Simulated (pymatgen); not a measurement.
# EuCr₂As₂ seen with X-rays and with neutrons

EuCr₂As₂ (space group I4/mmm, No. 139); a = 4.033 Å and c = 11.916 Å (computed by DFT). The two patterns below are simulations from the same structure, for X-rays of 0.6887 Å and neutrons of 2.52 Å (without magnetic scattering). The axis Q = 4π sin θ/λ doesn’t depend on the wavelength, so lines of the same planes stand at the same place.

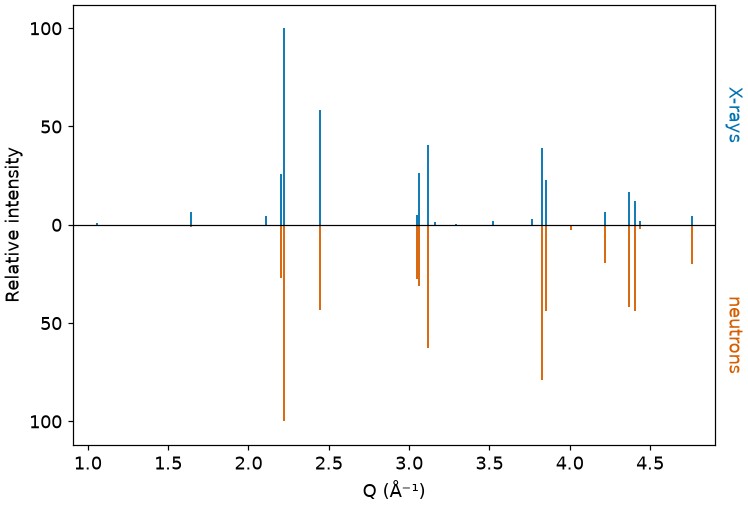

(103), at d = 2.830 Å, is the strongest line with both in the range shown. (213) goes from 39 % with X-rays to 79 % with neutrons. X-rays scatter from electrons, so Eu with 63 of them outweighs Cr with 24, and the atoms' scattering falls off towards high Q. Neutrons scatter from nuclei, without such a fall-off, and with scattering lengths that have nothing to do with the number of electrons: 7.2 fm for Eu, 6.6 fm for As and 3.6 fm for Cr. The X-ray pattern was computed with B factors of 0.9 to 1.4 Å², the neutron pattern with B factors of 1.3 to 1.5 Å². Both patterns are scaled to their strongest line in the range shown; lines under about 0.5 % are missing.

Measured cost of the runs behind these results (pymatgen, EuCr2As2), all on 1 thread of Arm Neoverse V2, shared host:

| run | wall time |
| --- | --- |
| X-ray powder pattern | 1.2 s |
| neutron powder pattern | 1.2 s |
